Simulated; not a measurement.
# Where the states of a Tl(100) film live

A film of Tl (space group P6₃/mmc) with (100) faces, 8 atomic planes thick (a = 3.456 Å and b = 5.525 Å in the plane). The left map weighs each state by its share in the outer layers of one face and the vacuum above them, the right one by its share in a slice in the middle. Taken from a PBE calculation by the program (a plane-wave cutoff of 420 eV and 12 × 8 × 1 k-points). Zero is the Fermi level.

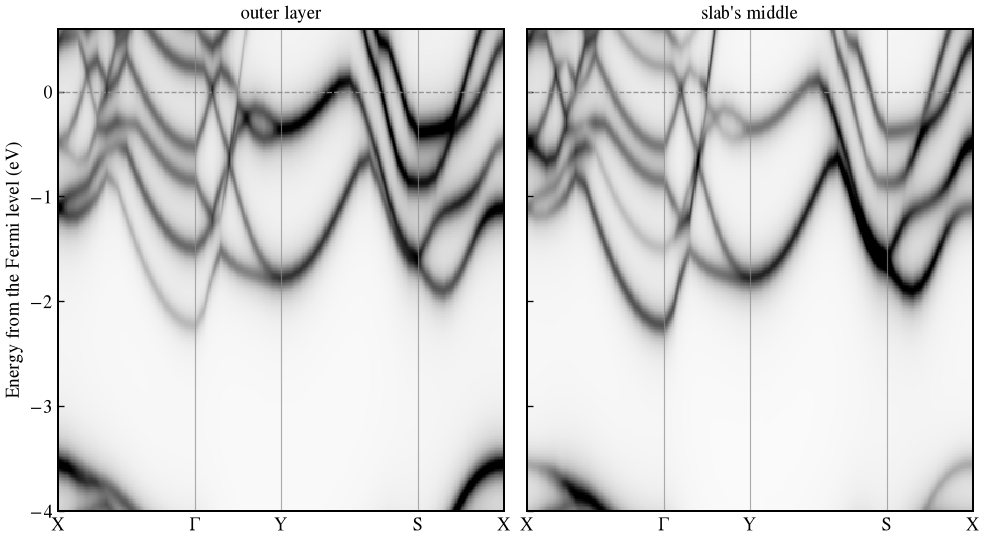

Some levels at the labelled points lean to the surface, such as the one at −3.55 eV at X with 74 % in the outer regions and 11 % in the middle one.

| point | energy (eV) | weight in the two outer regions (%) | weight in the middle region (%) |
| --- | --- | --- | --- |
| X | −3.55 | 74 | 11 |
| X | −1.11 | 73 | 22 |
| S | −0.39 | 74 | 23 |
| Y | −0.36 | 70 | 22 |

In a film of 8 planes a surface state's tails reach the middle, and a standing wave with a node there has little weight in it, so the two are hard to tell apart. For comparison, half of all levels shown have more than 53 % of their weight in the outer regions and more than 37 % in the middle one.

Bulk bands come out as bundles of lines, one for each standing wave across the film, where a thick crystal would show a filled area. For this picture levels are drawn 180 meV wide (full width at half height), and joined by number between the computed points, so a crossing can look like a narrow gap; dark means much weight. Each panel has its own colour scale. Spin–orbit coupling is left out. It splits the 6p states of Tl by over 1 eV, so the real states there look different.

Cost of the run (SCF, states at listed k-points, fields at the nuclei and DOS, PBE, Tl, 8 atoms, k-mesh 12×8×1, cutoff 420 eV): 37 s of wall time on 4 threads of Arm Neoverse V2, shared host.
